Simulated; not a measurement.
# LiCaF3 (Pm-3m): a soft mode frozen in, part 3 of 3

Which phase does LiCaF3 (Pm-3m) fall into along its unstable mode, and how much energy does it gain?

DFT PBE+D3(BJ), scalar-relativistic, plane waves, PAW.

So far. Step 5 (Energy along the mode, all amplitudes (two of the runs …): The lowest of the steps tried is at 0.14 Å, 0.747 meV/atom below the parent; the bottom of the well need not coincide with a step. Step 7 (The new phase in its own primitive cell): The largest force component left is 0.39 meV/Å and the pressure is 0.003 GPa, within the tolerances set. The cell now holds 10.57 Å³/atom. The relaxed cell has a = 5.263, c = 6.612 Å (conventional setting).

**8. Modes of the new phase, k-mesh 6×6×6**

A relaxed structure may still be a saddle point, so its zone-centre modes are computed. The response to a homogeneous field gives the Born charges and the dielectric tensor, and its change with displacement the Raman tensors.

Input file input.yaml:

```yaml
crystal:
  lattice:
    - [2.631263304, 1.5191605769, 2.2040388604]
    - [-2.631263304, 1.5191605769, 2.2040388604]
    - [0.0, -3.0383211538, 2.2040388604]
  atoms:
    - { symbol: Li, position: [0.493984808, 0.493984808, 0.493984808] }
    - { symbol: Ca, position: [0.0323733539, 0.0323733539, 0.0323733539] }
    - { symbol: F, position: [0.4793957192, 0.4793957192, 0.9874008484] }
    - { symbol: F, position: [0.4793957192, 0.9874008484, 0.4793957192] }
    - { symbol: F, position: [0.9874008484, 0.4793957192, 0.4793957192] }
kpoints:
  mp_grid: { grid: [6, 6, 6] }
hamiltonian:
  xc: pbe
  dispersion: d3bj
scf:
  occupations: { method: fixed }
output:
  eigenvalues: true
phonons:
  method: dfpt
  dielectric: true
  rigid_motions: translations
  raman: true
```

Run with:

```
> dft run input.yaml --threads 4 --pin off --max-ram 7168MiB --backend cpu --events-out ev --progress --plain --runs-dir out
```

Numbers of over 12 decimals in the logs are rounded to 6 here.

Log:

```text
[...]
Crystal: 5 atoms, lattice volume = 52.861 Å³
Basis set: ecut = 420 eV, 1021 PW (Γ), exchange–correlation on 54×54×54 points (8 copies of the dense FFT grid, shifted against one another)
Bands: 22, of which v1, the nominal top of the filled ones, is band 17 counted from 1 (16 counted from 0)
Symmetry: 6 space group operations
k-points: 112 of 216 (irreducible under 1 space group operation, time reversal used)
[...]
SCF iter   1: F=—  HF=-4455.963656 eV  |F-HF|=—  |Δ(HF+E_count)|=         —  Δρ=1.62e-3  dr2=7.24e-4  ethr=1.77e-3  ⟨swp⟩=4.6  Hψ=11317  notcnv=0  defer=260
[...]
SCF iter  10: F=-4455.963905 eV  HF=-4455.963905 eV  |F-HF|=9.09e-13  |Δ(HF+E_count)|=  9.82e-11  Δρ=2.87e-8  dr2=4.57e-13  ethr=1.00e-12  ⟨swp⟩=11.6  Hψ=15560  notcnv=0
SCF 1 converged in 10 iterations: F = -4455.963905 eV  dr2 = 4.57e-13
[...]
NSCF: frozen V_eff on 6 k-points
[...]
Bands: 18, of which v1, the nominal top of the filled ones, is band 17 counted from 1 (16 counted from 0)
k-points: 28 of 216 (time reversal used)
[...]
Eigensolver: Dense (28 Hₖ)
SCF iter   1: F=—  HF=-4455.963171 eV  |F-HF|=—  |Δ(HF+E_count)|=         —  Δρ=6.41e-4  dr2=3.91e-5  ethr=1.00e-1
[...]
SCF iter   6: F=-4455.963170 eV  HF=-4455.963170 eV  |F-HF|=9.09e-13  |Δ(HF+E_count)|=  1.62e-10  Δρ=1.35e-7  dr2=1.16e-11  ethr=1.00e-12
SCF 1 converged in 6 iterations: F = -4455.963170 eV  dr2 = 1.16e-11
[...]
SCF converged after 10 iterations
Free energy (F): -4455.963905 eV
[...]
Internal energy: -4455.963905 eV  (E = F + TS)
E sigma→0 (E₀):  -4455.963905 eV
Fermi energy:    3.983598 eV
[...]
--- Band table (eV; the first three rows and the last of 112) ---
  k-point 0: bands = [... 13 lower, 3.2318, 3.7836, 3.8934, 3.8934, 10.9175, 10.9175, 10.9505, 12.3862, ... 1 higher]
  k-point 1: bands = [... 13 lower, 3.1288, 3.5915, 3.7610, 3.8265, 11.0951, 11.1467, 11.4863, 12.4512, ... 1 higher]
  k-point 2: bands = [... 13 lower, 2.9638, 3.0929, 3.5918, 3.6872, 11.5437, 11.6276, 12.4805, 12.5973, ... 1 higher]
  k-point 111: bands = [... 13 lower, 3.8068, 3.9323, 3.9323, 3.9836, 11.7112, 11.8069, 11.8069, 13.1674, ... 1 higher]
[...]
k mesh reduced under 1 symmetry operation, with k and −k counted as one. Each operation leaves every solved perturbation unchanged. A smaller set is not considered because the run solves the response to a homogeneous field
  ASR residual: 5.340e-3 → 0.000e0 eV/Å²; symmetrization residual: 2.583e-5 eV/Å²
[...]
ASR residual per site (eV/Å²): 5.34e-3 5.41e-5 1.60e-3 1.21e-3 1.21e-3
[...]
ε∞ (high-frequency dielectric tensor):
        2.396462     0.000000     0.000000
        0.000000     2.396462     0.000000
        0.000000    -0.000000     2.402183
  ε⁰ (static dielectric tensor: ions relaxed, cell fixed):
     1010.060418    -0.000000     0.000000
       -0.000000  1010.060418     0.000000
        0.000000     0.000000    16.480889
  ε⁰ − ε∞ (ionic part):
     1007.663956    -0.000000     0.000000
       -0.000000  1007.663956     0.000000
        0.000000     0.000000    14.078707
[...]
Born effective charges Z* (e; rows j = field, columns β = displacement):
    site 0:
         0.97996   -0.00000    0.00000
        -0.00000    0.97996    0.00000
         0.00000   -0.00000    0.99534
    site 1:
         2.48385    0.00000    0.00000
        -0.00000    2.48385   -0.00000
         0.00000   -0.00000    2.48461
    site 2:
        -1.18307    0.00000   -0.00000
        -0.00000   -1.12614   -0.07661
        -0.00000   -0.06810   -1.15998
    site 3:
        -1.14037   -0.02465   -0.06635
        -0.02465   -1.16884    0.03831
        -0.05897    0.03405   -1.15998
    site 4:
        -1.14037    0.02465    0.06635
         0.02465   -1.16884    0.03831
         0.05897    0.03405   -1.15998
  Z* charge neutrality: 8.596e-5 e pre-enforcement
[...]
optical modes at Γ without the LO–TO term, one row a degenerate level:
      ω (cm⁻¹)  modes    IR ((D/Å)²/amu)  static Raman (Å⁴/amu)  depolarisation
         16.35      2            13.3403                 0.9750           0.750
         92.03      1             0.0000                 0.0000               —
        146.24      1             7.0130                 1.1616           0.004
        184.33      2             1.1856                 0.3969           0.750
        362.55      2             1.2517                 0.0760           0.750
        378.54      1             1.3568                 0.1284           0.116
        539.87      2             7.4508                 0.0598           0.750
        542.38      1             3.3960                 0.0289           0.206
  optical modes at Γ + LO–TO along q̂ = [1.0000, 0.0000, 0.0000]:
      ω (cm⁻¹)  modes    IR ((D/Å)²/amu)  static Raman (Å⁴/amu)  depolarisation
         16.35      1             6.6701                 0.4875           0.750
         92.03      1             0.0000                 0.0000               —
        146.24      1             7.0130                 1.1616           0.004
        172.91      1             0.0814                 0.2973           0.750
        184.33      1             0.5928                 0.1985           0.750
        290.90      1             2.2892                 0.0658           0.750
        362.55      1             0.6258                 0.0380           0.750
        378.54      1             1.3568                 0.1284           0.116
        386.06      1             1.3830                 0.0708           0.750
        539.87      1             3.7254                 0.0299           0.750
        542.38      1             3.3960                 0.0289           0.206
        623.80      1             7.8605                 0.1306           0.750
  optical modes at Γ + LO–TO along q̂ = [0.0000, 1.0000, 0.0000]:
      ω (cm⁻¹)  modes    IR ((D/Å)²/amu)  static Raman (Å⁴/amu)  depolarisation
         16.35      1             6.6701                 0.4875           0.750
         92.03      1             0.0000                 0.0000               —
        146.24      1             7.0130                 1.1616           0.004
        172.91      1             0.0814                 0.2973           0.750
        184.33      1             0.5928                 0.1985           0.750
        290.90      1             2.2892                 0.0658           0.750
        362.55      1             0.6258                 0.0380           0.750
        378.54      1             1.3568                 0.1284           0.116
        386.06      1             1.3830                 0.0708           0.750
        539.87      1             3.7254                 0.0299           0.750
        542.38      1             3.3960                 0.0289           0.206
        623.80      1             7.8605                 0.1306           0.750
  optical modes at Γ + LO–TO along q̂ = [0.0000, 0.0000, 1.0000]:
      ω (cm⁻¹)  modes    IR ((D/Å)²/amu)  static Raman (Å⁴/amu)  depolarisation
         16.35      2            13.3403                 0.9750           0.750
         92.03      1             0.0000                 0.0000               —
        184.33      2             1.1856                 0.3969           0.750
        300.47      1             1.7358                 0.5579           0.010
        362.55      2             1.2517                 0.0760           0.750
        418.59      1             1.8982                 0.4782           0.006
        539.87      2             7.4508                 0.0598           0.750
        625.28      1             8.1318                 0.1468           0.425
```

Elapsed: 5 min, on 4 threads of Arm Neoverse N1, shared host; peak memory 0.95 GiB.

This step gave:

| Item | Value |
| --- | --- |
| sum-rule residual before enforcement | 0.005340 eV/Å² |
| miss of the charge sum rule | 8.60e-5 e |
| point group | 3m |
| highest optical mode at the zone centre (no LO-TO term) | 542.4 cm⁻¹ |
| lowest optical zone-centre mode | 16.35 cm⁻¹ |
| mean high-frequency dielectric constant | 2.398 |
| largest Born charge (third of the trace) | 2.484 e |
| mean static dielectric constant | 678.9 |
| top of the zone-centre spectrum with the field | 625.3 cm⁻¹ |

Without the LO-TO term. Patterns of degenerate modes are one choice out of their space. The modes at Γ (shares of kinetic energy by element, %):

```csv
mode,frequency (cm⁻¹),symmetry,Li %,Ca %,F %
1,0.0,acoustic,7,39,55
2,0.0,acoustic,7,39,55
3,0.0,acoustic,7,39,55
4,16.4,E,1,55,45
5,16.4,E,1,55,45
6,92.0,A2,0,0,100
7,146.2,A1,1,61,38
8,184.3,E,0,4,96
9,184.3,E,0,4,96
10,362.6,E,23,2,75
11,362.6,E,23,2,75
12,378.5,A1,28,1,71
13,539.9,E,70,0,30
14,539.9,E,70,0,30
15,542.4,A1,64,0,36
```

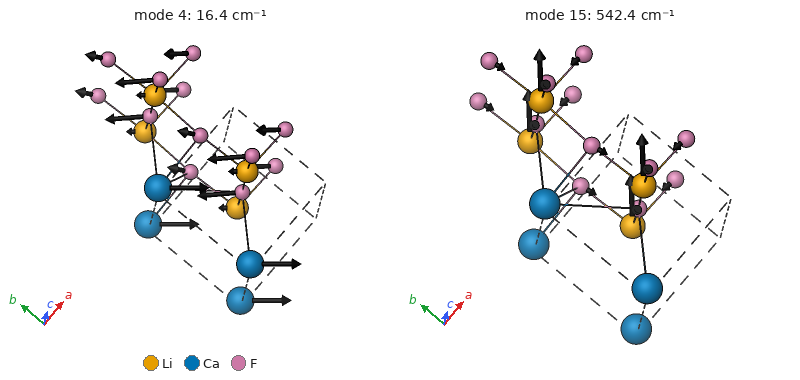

Displacement patterns of modes 4 and 15 at Γ; arrows are exaggerated. Bonds to atoms that aren't drawn are left out. 1×2×2 cells are drawn.

Optical modes at the zone centre, without and with the macroscopic field of the longitudinal modes; each column is sorted by frequency, so a row need not hold one and the same mode. Modes with and without the field, by row:

```csv
rank among optical modes,no field (cm⁻¹),"q along (1, 0, 0) (cm⁻¹)","q along (0, 0, 1) (cm⁻¹)"
1,16.4,16.4,16.4
2,16.4,92,16.4
3,92,146.2,92
4,146.2,172.9,184.3
5,184.3,184.3,184.3
6,184.3,290.9,300.5
7,362.6,362.6,362.6
8,362.6,378.5,362.6
9,378.5,386.1,418.6
10,539.9,539.9,539.9
11,539.9,542.4,539.9
12,542.4,623.8,625.3
```

Born charge (rows field, columns displacement) (e), principal values of the symmetric part by kind of site:

```csv
atom,atoms with these values,low,middle,high,mean
Li1,1,0.98,0.98,1.00,0.99
Ca2,1,2.48,2.48,2.48,2.48
F3,3,-1.22,-1.18,-1.07,-1.16
```

In full for F3:

```
-1.18  0.00  0.00
 0.00 -1.13 -0.08
 0.00 -0.07 -1.16
```

High-frequency dielectric tensor:

```
2.40 0.00 0.00
0.00 2.40 0.00
0.00 0.00 2.40
```

Static dielectric tensor (ions relaxed, fixed cell):

```
1010    0    0
   0 1010    0
   0    0   16
```

Transverse modes. Lines of the infrared spectrum (strongest = 100):

```csv
position (cm⁻¹),label,relative intensity
16,E,100
92,A2,0.0
146,A1,53
184,E,8.9
362,E,9.4
378,A1,10
540,E,56
542,A1,25
```

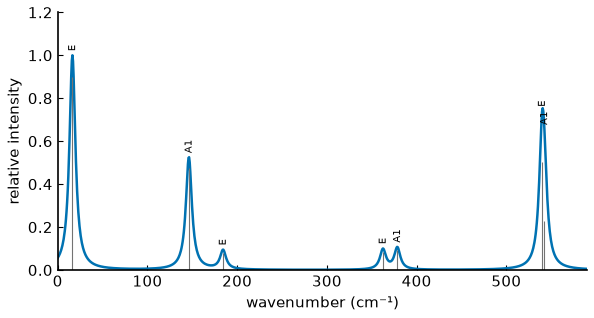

The infrared spectrum, broadened with Lorentzians of width 8 cm⁻¹; bars mark the lines.

Activity x (w_L - w)^4 (n + 1)/w, 532 nm, 300 K; modes without the macroscopic field alone. Lines of the Raman spectrum (strongest = 100):

```csv
position (cm⁻¹),label,relative intensity
16,E,100
92,A2,0.0
146,A1,1.9
184,E,0.5
362,E,0.0
378,A1,0.1
540,E,0.0
542,A1,0.0
```

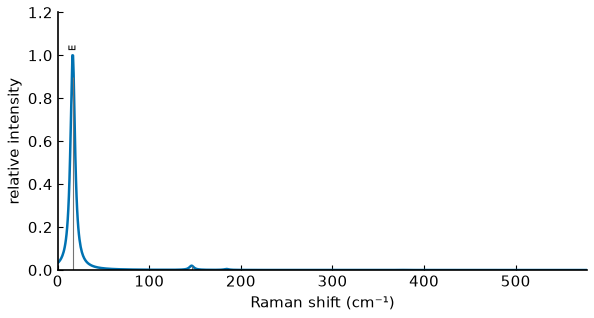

The Raman spectrum, broadened with Lorentzians of width 6 cm⁻¹; bars mark the lines.

Before it was imposed, the acoustic sum rule was missed by 0.0053 eV/Å² and the charge sum rule by 8.6e-5 e. Small misses are needed for a sound result but don't prove that mesh and cutoff are converged. The lowest optical mode is real, 16.4 cm⁻¹.

**9. What came out**

```
unstable mode of the parent                                                      : q = (0, 0, 0), 69i cm⁻¹
depth at the lowest point sampled                                                : 0.747 meV/atom
largest atomic shift at that point                                               : 0.14 Å
space group reached (within 0.01 Å)                                              : R3m
energy gained over the parent (first relaxation, on the mesh of the frozen mode) : 2.21 meV/atom
volume per atom, phase reached                                                   : 10.6 Å³
gap on the k-mesh, phase reached                                                 : 6.93 eV
lowest optical zone-centre mode, phase reached                                   : 16.4 cm⁻¹
highest optical mode at the zone centre (no LO-TO term), phase reached           : 542 cm⁻¹
```

In words: Along this mode the structure falls into R3m, 2.21 meV/atom below the parent. At the parent's cell the well is 0.747 meV/atom deep on the steps tried, with its lowest point at a shift of 0.14 Å. Relaxing atoms and cell changes the gain by +1.46 meV/atom against the lowest step (energies at zero smearing). Most of the total comes from this relaxation. The new phase has no imaginary mode at the zone centre of its cell; other wavevectors were not checked. How so shallow a well moves with the k mesh was not tested. Of the 3 patterns followed to their end from this parent, this one ends 2.17 meV/atom above the lowest, P4mm. Another end point lies within 1 meV/atom; how such a difference moves with mesh and cutoff was not tested. Each path keeps the symmetry of its pattern, so a lower phase may lie along a pattern not tried. In the phonons the program treats the change of the C6 weights of the dispersion term with coordination only in part.

[Logs are printed without paths, hosts, clocks, repeated set-up lines and the standing remarks that a program may print on its own settings, such as how far it seeks lower states.]

[Hosts, paths, dates, database ids (printed as entryN), source tags and the programs' standing remarks are cut or masked in the printed files.]
